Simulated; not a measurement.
# Single-point calculation, with input and output: SnO$_{2}$

System: SnO$_{2}$ (P-3m1, 3 atoms in the cell).
Method: DFT, PBE, plane waves, PAW, no spin polarisation.

The structure was made by swapping elements on the sites of another compound; it need not be a known phase.

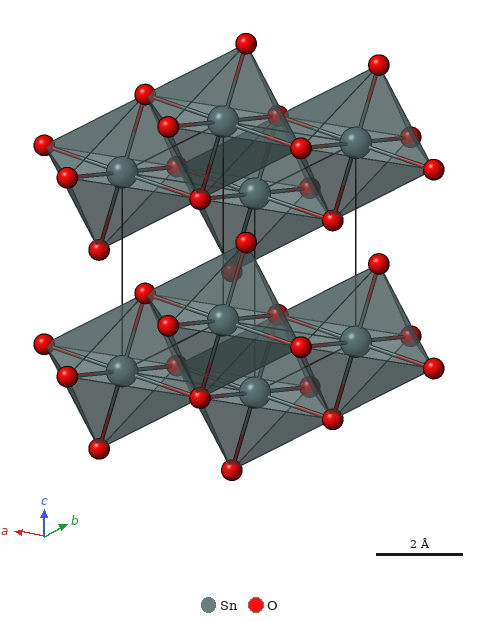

Figure 1. The input geometry (polyhedral view of the cell of the calculation, seen at an oblique angle; polyhedra are completed across the faces of the cell).

Input:
```yaml
crystal:
  lattice:
    - [3.2276862057, 0.0, 0.0]
    - [-1.6138431029, 2.7952582496, 0.0]
    - [0.0, 0.0, 5.4829095135]
  atoms:
    - { symbol: Sn, position: [0.0, 0.0, 0.0] }
    - { symbol: O, position: [0.6666666667, 0.3333333333, 0.8155304579] }
    - { symbol: O, position: [0.3333333333, 0.6666666667, 0.1844695421] }
kpoints:
  mp_grid: { grid: [12, 12, 6] }
hamiltonian:
  xc: pbe
scf:
  occupations: { method: gaussian, width: 0.02 }
output:
  forces: true
  eigenvalues: true
  stress: true
accuracy: high
```

Run on 1 thread of Intel Xeon @ 2.70GHz, 189 GiB of memory available, shared host.

Launch command:
```bash
dft run input.yaml --threads 1 --pin off --max-ram 2560MiB --backend cpu --events-out ev --progress --plain --runs-dir out
```

Output:
```
Engine: dft, x86_64-unknown-linux-gnu
Pseudopotentials: kind: paw
Pseudopotential: Sn, paw, valence charge 14, recommended cutoff 420 eV (normal), Sn.paw
Pseudopotential: O, paw, valence charge 6, recommended cutoff 420 eV (normal), O.paw
Functional definition: PBE
  parameter kappa = 0.804
  parameter beta = 0.06672455060314922
  exchange = pbe_x(kappa = kappa, mu = beta*pi^2/3)
  correlation = pbe_c(beta = beta)
Crystal: 3 atoms, lattice volume = 49.468 Å³
Basis set: ecut = 420 eV, 979 PW (Γ), exchange–correlation on 50×50×90 points (8 copies of the dense FFT grid, shifted against one another)
Bands: 17, of which v1, the nominal top of the filled ones, is band 13 counted from 1 (12 counted from 0)
Symmetry: 12 space group operations
Space group: P-3m1 (ITA 164), of the structure as read, at distance tolerance 3.7e-5 Å
k-points: 100 of 864
Non-local potential: Sn, projectors of the file, l = 0: 2, l = 1: 2, l = 2: 2, l = 3: 2
Non-local potential: O, projectors of the file, l = 0: 2, l = 1: 2, l = 2: 1
PAW form: soft (Blöchl's): semilocal exchange-correlation on the pseudo side does not see the compensation charge
PAW one-centre angular grid: Sn, 590 points (default); XC on 64 Gauss nodes
PAW one-centre angular grid: O, 110 points (default); XC on 64 Gauss nodes
Initial density: superposition of atomic densities (neutral atoms: chi_scale 0, normalization atom), corrected by the library's trained network
Initial wavefunctions: pseudopotential atomic-orbital guess
Functional: x = pbe(κ = 0.804, μ = 0.2195149727645171), c = pbe(β = 0.06672455060314922)
SCF iter   1: F=—  HF=-7158.527248 eV  |F-HF|=—  |Δ(HF+E_count)|=         —  Δρ=2.31e-3  dr2=1.66e-3  ethr=1.77e-3  ⟨swp⟩=6.2  Hψ=9416  notcnv=0
preconditioner: auto → none  [insulator: Δε(μ)=2.299 eV  Ē_g=19.547 eV  σ=0.020 eV  W_gap=1.00  n_scr=10 (ndim 8)  ℏωp=26.9 eV  f_vac=0.267  D(μ)=0.00/eV (n_scr^D=0)  ε∞_Penn≈2.9]
SCF iter   2: F=—  HF=-7158.526885 eV  |F-HF|=—  |Δ(HF+E_count)|=   3.63e-4  Δρ=1.04e-3  dr2=1.61e-4  ethr=6.38e-6  ⟨swp⟩=2.0  Hψ=4193  notcnv=0
SCF iter   3: F=—  HF=-7158.527038 eV  |F-HF|=—  |Δ(HF+E_count)|=   1.54e-4  Δρ=3.43e-4  dr2=3.23e-5  ethr=6.20e-7  ⟨swp⟩=3.0  Hψ=3256  notcnv=0
SCF iter   4: F=—  HF=-7158.527064 eV  |F-HF|=—  |Δ(HF+E_count)|=   2.60e-5  Δρ=1.87e-4  dr2=1.17e-5  ethr=1.24e-7  ⟨swp⟩=2.0  Hψ=2437  notcnv=0
SCF iter   5: F=—  HF=-7158.527064 eV  |F-HF|=—  |Δ(HF+E_count)|=   3.59e-7  Δρ=3.12e-5  dr2=2.30e-7  ethr=4.52e-8  ⟨swp⟩=2.0  Hψ=2262  notcnv=0
iter 6 met the thresholds in force, and the SCF goes on for the forces or the stress (scf.convergence.dr2_threshold)
SCF iter   6: F=-7158.527065 eV  HF=-7158.527065 eV  |F-HF|=5.99e-9  |Δ(HF+E_count)|=   4.54e-7  Δρ=5.36e-6  dr2=7.18e-9  ethr=3.85e-10  ⟨swp⟩=6.2  Hψ=8272  notcnv=0
SCF iter   7: F=—  HF=-7158.527065 eV  |F-HF|=—  |Δ(HF+E_count)|=   7.49e-9  Δρ=4.66e-7  dr2=5.54e-11  ethr=2.76e-11  ⟨swp⟩=2.0  Hψ=2998  notcnv=0
SCF iter   8: F=-7158.527065 eV  HF=-7158.527065 eV  |F-HF|=9.09e-13  |Δ(HF+E_count)|=  9.09e-12  Δρ=1.24e-7  dr2=4.86e-12  ethr=1.00e-12  ⟨swp⟩=7.0  Hψ=8301  notcnv=0
SCF 1 converged in 8 iterations: F = -7158.527065 eV  dr2 = 4.86e-12
  greatest PAW one-centre occupation: 0.996 electrons in one spin orbital (limit 2), on the Sn atom at site 0 (counted from 0), in its partial waves of l = 2
```

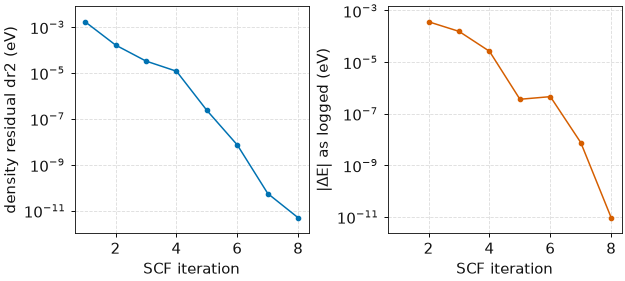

Figure 2. Convergence of the self-consistent field: density residual dr2 and size of the energy change against the SCF iteration. The residual falls at every step.

```
SCF converged after 8 iterations
Free energy (F): -7158.527065 eV
Harris-Foulkes:  -7158.527065 eV  (|F-HF|=9.09e-13)
Internal energy: -7158.527065 eV  (E = F + TS)
E sigma→0 (E₀):  -7158.527065 eV
Fermi energy:    5.390176 eV
--- Per-component energies (eV) ---
  E_band       = -177.815046
  E_kinetic    = 537.645265
  E_local      = -2543.067923  (includes V_loc(G=0)·N_el)
  E_nonlocal   = 66.363874
  E_hartree    = 1242.245265
  E_xc         = -526.996564
  E_vxc        = -281.142212  (∫ρ·V_xc dr)
  E_paw        = -4462.359120  (= ΣΔE_a)
  E_vpaw       = -442.109515  (= ΣTr[D̂ρ^β])
  E_aug_tail   = 0.004815  (compensation charges beyond the density's cutoff)
  E_ewald      = -1472.362675
  E_smearing   = -0.000000  (= −TS)
  E_closure    = -0.000000  (closes the sum)
  Σ components = -7158.527065   (vs F -7158.527065, Δ=0.00e0)
--- Forces (eV/Å), atoms counted from 1 ---
  atom   1  Sn    -0.00000000     0.00000000     0.00000000
  atom   2  O     -0.00000000    -0.00000000    -0.00362816
  atom   3  O      0.00000000     0.00000000     0.00362816
  max |Σ_I F_I| component: 2.63e-30 eV/Å
--- Stress (GPa, compression-positive) ---
        0.050710      -0.000000       0.000000
       -0.000000       0.050710      -0.000000
        0.000000       0.000000       0.055432
  P = ⅓ Tr σ = 0.0523 GPa (0.523 kbar)
--- Band table (eV; the first three rows and the last of 100) ---
  k-point 0: bands = ["-15.6455", "-15.4398", "-15.4398", "-15.2516", "-15.2516", "-13.5416", "-11.8307", "0.6028", "3.0704", "3.0704", "3.4981", "3.4981", "3.9153", "6.5398", "10.1350", "14.2936", "15.5541"]
  k-point 1: bands = ["-15.6454", "-15.4398", "-15.4398", "-15.2516", "-15.2516", "-13.5372", "-11.8376", "0.6402", "3.0690", "3.0690", "3.5006", "3.5006", "3.7815", "6.7094", "10.0819", "14.3192", "15.5507"]
  k-point 2: bands = ["-15.6452", "-15.4398", "-15.4398", "-15.2516", "-15.2516", "-13.5282", "-11.8516", "0.7198", "3.0654", "3.0654", "3.5046", "3.5046", "3.5376", "7.0339", "9.9601", "14.3822", "15.5431"]
  k-point 99: bands = ["-15.8585", "-15.8585", "-15.2739", "-15.2739", "-15.2499", "-11.2920", "-11.2920", "-2.0668", "0.7019", "0.7019", "1.6642", "4.1426", "4.1426", "10.4638", "13.7084", "14.5529", "14.5529"]
```

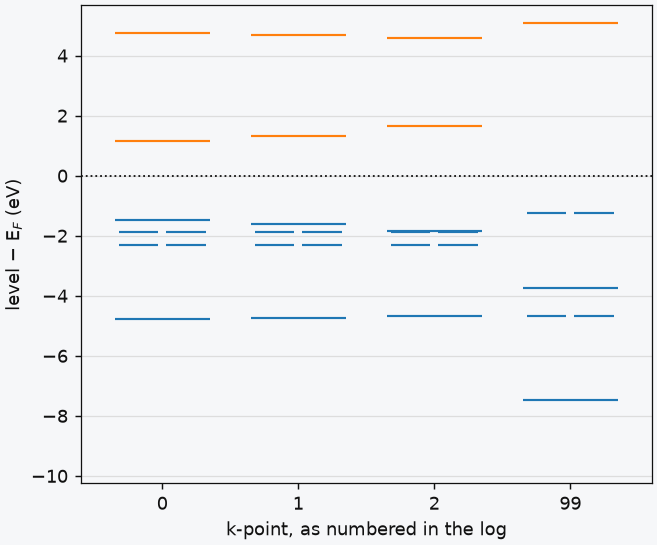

Figure 3. Kohn–Sham levels near the Fermi level (dotted) at the few k-points that the log prints; levels within 0.02 eV of each other stand side by side. Among these points the highest filled and lowest empty levels are 2.40 eV apart; the gap on the full mesh, 2.30 eV, has an edge at a point that isn't printed.

Results in brief:

```tsv
quantity	value
outcome	converged
space group (tolerance 0.01 Å)	P-3m1 (164)
electrons treated	26
free energy	−7158.5271 eV
Fermi energy	5.390 eV
gap on the k-point mesh	2.30 eV
pressure	0.05 GPa
largest force (length of the vector)	0.004 eV/Å
wall time	6.4 s
peak memory	0.39 GiB
```

Remarks:

Settings chosen away from the usual ones: accuracy set to high; basis.ecutwfc removed.
